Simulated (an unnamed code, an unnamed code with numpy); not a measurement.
# Electron–phonon renormalisation of the gap of YN, part 4 of 4

Aim: by how much do lattice vibrations shift the gap of YN at 0 K and on heating?

unnamed code; DFT PBE, scalar-relativistic, plane waves, PAW; PAW set soft_1.

So far. Step 6 (The crystal at rest): The run ends at a pressure of 3.13 GPa. Step 8 (Displaced supercell, sign -1): The run ends at a pressure of 3.86 GPa, with forces up to 1.6 eV/Å.

## (10) Another volume, V/V0 0.985

A slightly different volume, for the modes' and the gap's change with it.

This step: DFT PBE, scalar-relativistic, plane waves, PAW; PAW set soft_1 (unnamed code).

System of this step: YN. The structure is cubic, space group Fm-3m (No. 225). The conventional cell has a = 4.852 Å, b = 4.852 Å, c = 4.852 Å, α = 90.00°, β = 90.00°, γ = 90.00°. Y has 6 N at 2.43 Å nearest. N has 6 Y at 2.43 Å nearest. Farther neighbours and most contacts between anions are not listed.

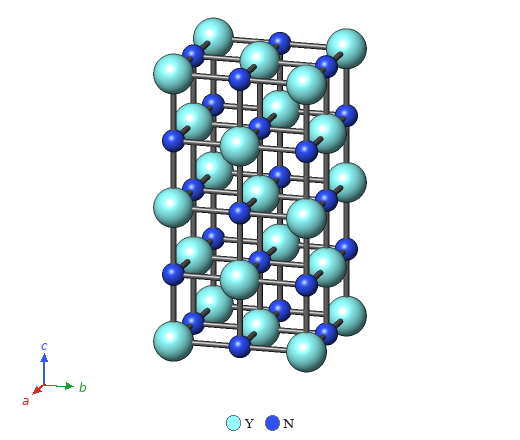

The cell of this step (yttrium teal, nitrogen blue). 1×1×2 conventional cells are drawn. Some periodic images of atoms are drawn too.

The input, input.yaml:

```yaml
crystal:
  lattice:
    - [0.0, 2.4262460243, 2.4262460243]
    - [2.4262460243, 0.0, 2.4262460243]
    - [2.4262460243, 2.4262460243, 0.0]
  atoms:
    - { symbol: "Y", position: [0.0, 0.0, 0.0] }
    - { symbol: "N", position: [0.5, 0.5, 0.5] }
kpoints:
  mp_grid: { grid: [12, 12, 12] }
hamiltonian:
  xc: pbe
  pseudopotentials: { kind: paw, paw: { folder: soft_1 } }
scf:
  occupations: { method: fixed }
output:
  forces: true
  stress: true
  eigenvalues: true
```

The run is started by

```bash
> dft run input.yaml --threads 4 --pin off --max-ram 10240MiB --backend cpu --events-out ev --progress --plain --runs-dir out
```

Numbers of over 12 decimals in the logs are rounded to 6 here.

Log:

```text
[...]
Crystal: 2 atoms, lattice volume = 28.565 Å³
Basis set: ecut = 420 eV, 537 PW (Γ), exchange–correlation on 48×48×48 points (8 copies of the dense FFT grid, shifted against one another)
Bands: 12, of which v1, the nominal top of the filled ones, is band 8 counted from 1 (7 counted from 0)
Symmetry: 48 space group operations
[...]
k-points: 72 of 1728
[...]
SCF iter   1: F=—  HF=-4236.234795 eV  |F-HF|=—  |Δ(HF+E_count)|=         —  Δρ=5.03e-2  dr2=9.88e-1  ethr=3.10e-3  ⟨swp⟩=4.0  Hψ=4135  notcnv=0  defer=101
[...]
SCF iter   7: F=-4236.086997 eV  HF=-4236.086997 eV  |F-HF|=4.99e-10  |Δ(HF+E_count)|=   7.11e-8  Δρ=1.79e-6  dr2=6.35e-10  ethr=6.25e-10  ⟨swp⟩=6.1  Hψ=3866  notcnv=0
SCF 1 converged in 7 iterations: F = -4236.086997 eV  dr2 = 6.35e-10
[...]
SCF converged after 7 iterations
Free energy (F): -4236.086997 eV
[...]
Internal energy: -4236.086997 eV  (E = F + TS)
E sigma→0 (E₀):  -4236.086997 eV
Fermi energy:    12.336383 eV
[...]
--- Stress (GPa, compression-positive) ---
        5.626501       0.000000      -0.000000
       -0.000000       5.626501      -0.000000
        0.000000       0.000000       5.626501
  P = ⅓ Tr σ = 5.6265 GPa (56.265 kbar)
--- Band table (eV; the first three rows and the last of 72) ---
  k-point 0: bands = [... 4 lower, -0.6092, 12.3364, 12.3364, 12.3364, 15.5142, 15.5142, 15.5142, 16.7142]
  k-point 1: bands = [... 4 lower, -0.4800, 11.8819, 12.0841, 12.0841, 15.5747, 15.6917, 15.6917, 17.1243]
  k-point 2: bands = [... 4 lower, -0.1358, 10.9144, 11.5232, 11.5232, 15.7229, 16.1733, 16.1733, 18.0756]
  k-point 71: bands = [... 4 lower, 0.3209, 10.1458, 10.8106, 10.8106, 16.3977, 16.3977, 19.8516, 20.4519]
```

It took 0.39 s on 4 threads of Arm Neoverse V2, shared host; peak memory 0.26 GiB; 1.2 s of CPU time.

Numbers from this step:

| Property | Result |
| --- | --- |
| free energy | -4236.0870 eV |
| pressure | 5.627 GPa |
| energy per atom | -2118.0435 eV |
| volume per atom | 14.28 Å³/atom |
| gap on the ground-state mesh | 0.1504 eV |
| direct gap on the ground-state mesh | 0.5202 eV |

For the gap on the ground-state mesh, step 2 gave 0.177 eV; this run, with occupations fixed and V/V0 0.985, gives 0.150 eV.

## (11) Band edges at this volume, V/V0 0.985

input.yaml, the sections that differ from step 10:

```yaml
scf:
  occupations: { method: gaussian, width: 0.01 }
  n_extra_bands: 8
output:
  eigenvalues: true
  eigenstates: { kpoints: [[0.0, 0.0, 0.0], [0.0, 0.5, 0.5]] }
checkpoint:
  read: start.run
  write: ck
  compress: false
  write_wavefunctions: false
  write_every: 100000
# crystal, kpoints, hamiltonian: as in step 10
```

Log:

```text
[...]
Crystal: 2 atoms, lattice volume = 28.565 Å³
Basis set: ecut = 420 eV, 537 PW (Γ)
Bands: 16, of which v1, the nominal top of the filled ones, is band 8 counted from 1 (7 counted from 0)
Symmetry: 48 space group operations
[...]
k-points: 72 of 1728
[...]
SCF iter   6: F=-4236.086995 eV  HF=-4236.086995 eV  |F-HF|=1.82e-12  |Δ(HF+E_count)|=  1.82e-12  Δρ=1.63e-8  dr2=7.59e-14  ethr=1.00e-12  ⟨swp⟩=1.0  Hψ=2592  notcnv=0
SCF 1 converged in 6 iterations: F = -4236.086995 eV  dr2 = 7.59e-14
[...]
SCF converged after 6 iterations
Free energy (F): -4236.086995 eV
[...]
Internal energy: -4236.086995 eV  (E = F + TS)
E sigma→0 (E₀):  -4236.086995 eV
Fermi energy:    12.411615 eV
[...]
--- Band table (eV; the first three rows and the last of 72) ---
  k-point 0: bands = [... 4 lower, -0.6092, 12.3364, 12.3364, 12.3364, 15.5142, 15.5142, 15.5142, 16.7143, ... 4 higher]
  k-point 1: bands = [... 4 lower, -0.4800, 11.8819, 12.0841, 12.0841, 15.5747, 15.6917, 15.6917, 17.1244, ... 4 higher]
  k-point 2: bands = [... 4 lower, -0.1358, 10.9144, 11.5232, 11.5232, 15.7229, 16.1733, 16.1733, 18.0756, ... 4 higher]
  k-point 71: bands = [... 4 lower, 0.3209, 10.1459, 10.8107, 10.8107, 16.3977, 16.3977, 19.8516, 20.4519, ... 4 higher]
```

Elapsed: 0.47 s, on 4 threads; peak memory 0.26 GiB.

Numbers from this step:

| Property | Result |
| --- | --- |
| direct gap on the ground-state mesh | 0.5201 eV |

From the run's Fermi level; bands 1 to 8 are filled. Levels at the listed points:

```csv
k1,k2,k3,band 6 (eV),band 7 (eV),band 8 (eV),band 9 (eV),band 10 (eV),band 11 (eV)
0,0,0,-0.0752,-0.0752,-0.0752,3.103,3.103,3.103
0,0.5,0.5,-1.528,-0.4449,-0.4449,0.0752,6.928,7.386
```

## (12) Phonons, V/V0 0.985

input.yaml, the sections that differ from step 11:

```yaml
scf:
  occupations: { method: fixed }
output:
  eigenvalues: true
phonons:
  method: dfpt
  qmesh: [3, 3, 3]
  temperatures: { t_max: 1000, t_step: 50 }
  qpath:
    path:
      - [[0.0, 0.0, 0.0], [0.5, 0.0, 0.5], [0.625, 0.25, 0.625]]
      - [[0.375, 0.375, 0.75], [0.0, 0.0, 0.0], [0.5, 0.5, 0.5], [0.5, 0.25, 0.75], [0.5, 0.0, 0.5]]
    npoints: 10
# crystal, kpoints, hamiltonian: as in step 11
# checkpoint: removed
```

Log:

```text
[...]
Crystal: 2 atoms, lattice volume = 28.565 Å³
Basis set: ecut = 420 eV, 537 PW (Γ), exchange–correlation on 48×48×48 points (8 copies of the dense FFT grid, shifted against one another)
Bands: 12, of which v1, the nominal top of the filled ones, is band 8 counted from 1 (7 counted from 0)
Symmetry: 48 space group operations
k-points: 72 of 1728
[...]
optical modes at Γ + LO–TO along q̂ = [0.0000, 1.0000, 0.0000]:
      ω (cm⁻¹)  modes    IR ((D/Å)²/amu)
        187.53      2            83.6021
        510.59      1            41.8011
  optical modes at Γ + LO–TO along q̂ = [0.0000, 0.0000, 1.0000]:
      ω (cm⁻¹)  modes    IR ((D/Å)²/amu)
        187.53      2            83.6021
        510.59      1            41.8011
--- Phonons (arbitrary-q DFPT): 4 irreducible q on the 3×3×3 mesh ---
[...]
interpolated dispersion: 63 rows × 6 modes
[...]
[key lines of the parts left out:]
SCF converged after 8 iterations
Free energy (F): -4236.086997 eV
Fermi energy:    12.336400 eV
```

Run time: 45 s. Hardware: 4 threads; peak memory 1 GiB; 2.9 min of CPU time.

## (13) Another volume, V/V0 1.015

A slightly different volume, for the modes' and the gap's change with it.

The cell differs from the one that the last finished run ended in (a 3.431 → 3.466 Å, b 3.431 → 3.466 Å, c 3.431 → 3.466 Å).

input.yaml, the sections that differ from step 12:

```yaml
crystal:
  lattice:
    - [0.0, 2.4506320405, 2.4506320405]
    - [2.4506320405, 0.0, 2.4506320405]
    - [2.4506320405, 2.4506320405, 0.0]
  atoms:
    - { symbol: "Y", position: [0.0, 0.0, 0.0] }
    - { symbol: "N", position: [0.5, 0.5, 0.5] }
output:
  forces: true
  stress: true
  eigenvalues: true
  write_density: true
  write_potential: true
  elf: true
  volumetric_format: npy
# kpoints, hamiltonian, scf: as in step 12
# phonons: removed
```

Log:

```text
[...]
Crystal: 2 atoms, lattice volume = 29.435 Å³
Basis set: ecut = 420 eV, 561 PW (Γ), exchange–correlation on 48×48×48 points (8 copies of the dense FFT grid, shifted against one another)
Bands: 12, of which v1, the nominal top of the filled ones, is band 8 counted from 1 (7 counted from 0)
Symmetry: 48 space group operations
[...]
k-points: 72 of 1728
[...]
--- Band table (eV; the first three rows and the last of 72) ---
  k-point 0: bands = [... 4 lower, -0.9569, 11.9148, 11.9148, 11.9148, 15.0468, 15.0468, 15.0468, 16.0142]
  k-point 1: bands = [... 4 lower, -0.8386, 11.4630, 11.6727, 11.6727, 15.1031, 15.2182, 15.2182, 16.4285]
  k-point 2: bands = [... 4 lower, -0.5213, 10.5101, 11.1329, 11.1329, 15.2402, 15.6832, 15.6832, 17.3797]
  k-point 71: bands = [... 4 lower, -0.0623, 9.7831, 10.3696, 10.3696, 15.9007, 15.9007, 19.1508, 19.7828]
[key lines of the parts left out:]
SCF converged after 7 iterations
Free energy (F): -4236.103223 eV
Fermi energy:    11.914808 eV
P = ⅓ Tr σ = 0.4731 GPa (4.731 kbar)
```

The job ended after 0.48 s (4 threads; peak memory 0.25 GiB).

This step gave:

* free energy: -4236.1032 eV
* pressure: 0.4731 GPa
* energy per atom: -2118.0516 eV
* volume per atom: 14.72 Å³/atom
* gap on the ground-state mesh: 0.2035 eV
* direct gap on the ground-state mesh: 0.5983 eV

Between step 10 and this run (V/V0 1.015) the value for the gap on the ground-state mesh moves from 0.150 eV to 0.203 eV.

## (14) Band edges at this volume, V/V0 1.015

input.yaml, the sections that differ from step 13:

```yaml
scf:
  occupations: { method: gaussian, width: 0.01 }
  n_extra_bands: 8
output:
  eigenvalues: true
  eigenstates: { kpoints: [[0.0, 0.0, 0.0], [0.0, 0.5, 0.5]] }
checkpoint:
  read: start.run
  write: ck
  compress: false
  write_wavefunctions: false
  write_every: 100000
# crystal, kpoints, hamiltonian: as in step 13
```

Log:

```text
[...]
Crystal: 2 atoms, lattice volume = 29.435 Å³
Basis set: ecut = 420 eV, 561 PW (Γ)
Bands: 16, of which v1, the nominal top of the filled ones, is band 8 counted from 1 (7 counted from 0)
Symmetry: 48 space group operations
[...]
k-points: 72 of 1728
[...]
--- Band table (eV; the first three rows and the last of 72) ---
  k-point 0: bands = [... 4 lower, -0.9569, 11.9148, 11.9148, 11.9148, 15.0469, 15.0469, 15.0469, 16.0143, ... 4 higher]
  k-point 1: bands = [... 4 lower, -0.8385, 11.4630, 11.6727, 11.6727, 15.1031, 15.2182, 15.2182, 16.4285, ... 4 higher]
  k-point 2: bands = [... 4 lower, -0.5213, 10.5101, 11.1329, 11.1329, 15.2402, 15.6832, 15.6832, 17.3798, ... 4 higher]
  k-point 71: bands = [... 4 lower, -0.0623, 9.7832, 10.3697, 10.3697, 15.9008, 15.9008, 19.1508, 19.7828, ... 4 higher]
[key lines of the parts left out:]
SCF converged after 6 iterations
Free energy (F): -4236.103222 eV
Fermi energy:    12.016572 eV
```

It took 0.48 s on 4 threads; peak memory 0.26 GiB; 1.5 s of CPU time.

From the run's Fermi level; bands 1 to 8 are filled. Levels at the listed points:

```csv
k1,k2,k3,band 6 (eV),band 7 (eV),band 8 (eV),band 9 (eV),band 10 (eV),band 11 (eV)
0,0,0,-0.1017,-0.1017,-0.1017,3.03,3.03,3.03
0,0.5,0.5,-1.614,-0.4965,-0.4965,0.1017,6.708,7.049
```

## (15) Phonons, V/V0 1.015

input.yaml, the sections that differ from step 14:

```yaml
scf:
  occupations: { method: fixed }
output:
  eigenvalues: true
phonons:
  method: dfpt
  qmesh: [3, 3, 3]
  temperatures: { t_max: 1000, t_step: 50 }
  qpath:
    path:
      - [[0.0, 0.0, 0.0], [0.5, 0.0, 0.5], [0.625, 0.25, 0.625]]
      - [[0.375, 0.375, 0.75], [0.0, 0.0, 0.0], [0.5, 0.5, 0.5], [0.5, 0.25, 0.75], [0.5, 0.0, 0.5]]
    npoints: 10
# crystal, kpoints, hamiltonian: as in step 14
# checkpoint: removed
```

Log:

```text
[...]
Crystal: 2 atoms, lattice volume = 29.435 Å³
Basis set: ecut = 420 eV, 561 PW (Γ), exchange–correlation on 48×48×48 points (8 copies of the dense FFT grid, shifted against one another)
Bands: 12, of which v1, the nominal top of the filled ones, is band 8 counted from 1 (7 counted from 0)
Symmetry: 48 space group operations
k-points: 72 of 1728
[...]
optical modes at Γ + LO–TO along q̂ = [0.0000, 1.0000, 0.0000]:
      ω (cm⁻¹)  modes    IR ((D/Å)²/amu)
        168.58      2            79.2671
        502.09      1            39.6335
  optical modes at Γ + LO–TO along q̂ = [0.0000, 0.0000, 1.0000]:
      ω (cm⁻¹)  modes    IR ((D/Å)²/amu)
        168.58      2            79.2671
        502.09      1            39.6335
--- Phonons (arbitrary-q DFPT): 4 irreducible q on the 3×3×3 mesh ---
[...]
interpolated dispersion: 63 rows × 6 modes
[...]
[key lines of the parts left out:]
SCF converged after 8 iterations
Free energy (F): -4236.103223 eV
Fermi energy:    11.914822 eV
```

Run time: 46 s. Hardware: 4 threads; peak memory 1.1 GiB.

## (16) Thermal expansion and the gap

Mode Grüneisen parameters and the bulk modulus give the expansion, and the volume potential turns it into a shift of the gap.

This step: DFT PBE, scalar-relativistic, plane waves, PAW; PAW set soft_1 (unnamed code with numpy post-processing).

Numbers from this step:

```
bulk modulus                            : 171.8 GPa
mean Grüneisen                          : 1.717
volume deformation potential of the gap : 1.769 eV
```

Modes matched by rank; isotropic. Lattice part, by row:

```csv
T (K),dV/V from the static cell (%),volume expansion (1e-6/K),gap shift (meV)
0,0.548,-,9.7
100,0.59,11.5,10.4
200,0.76,20.9,13.4
300,0.99,24.6,17.5
400,1.244,26.1,22
600,1.782,27.4,31.5
800,2.336,27.9,41.3
```

## (17) Summary of results

```
gap shift at 0 K, 3×3×3 cells (54 atoms)   : 125 meV ± 11
gap shift at 300 K, 3×3×3 cells (54 atoms) : 237 meV ± 18
gap shift at 600 K, 3×3×3 cells (54 atoms) : 376 meV ± 27
shift by zero-point expansion              : 10 meV
further shift by expansion from 0 to 300 K : 8 meV
```

In words: Zero-point motion shifts the gap of YN by about 125 meV in a supercell of 54 atoms. From 0 to 600 K the vibrations widen the gap by 250 meV at fixed cell, against the usual trend. The crystal is polar: long-wave LO modes that the supercell lacks would add about -65 meV at 0 K by a Fröhlich model. The method is adiabatic and samples the harmonic distribution with a few configurations. The expansion comes from force constants on a 3×3×3 mesh. Spin–orbit coupling is left out, which can shift and split bands of the heavier elements. The cell is held at the given size, where this functional leaves a pressure of 3.0 GPa; gaps, masses and elastic constants belong to that cell. Heavy hole masses rest on level differences of a few meV, which the changing plane-wave count disturbs at this cutoff; they can be off by a quarter.

[Launcher and loader lines and one remark on files are left out of these logs.]

[Logs are printed without paths, hosts, clocks, repeated set-up lines and the standing remarks that a program may print on its own settings, such as how far it seeks lower states.]

[Hosts, paths, dates, database ids (printed as entryN), source tags and the programs' standing remarks are cut or masked in the printed files.]
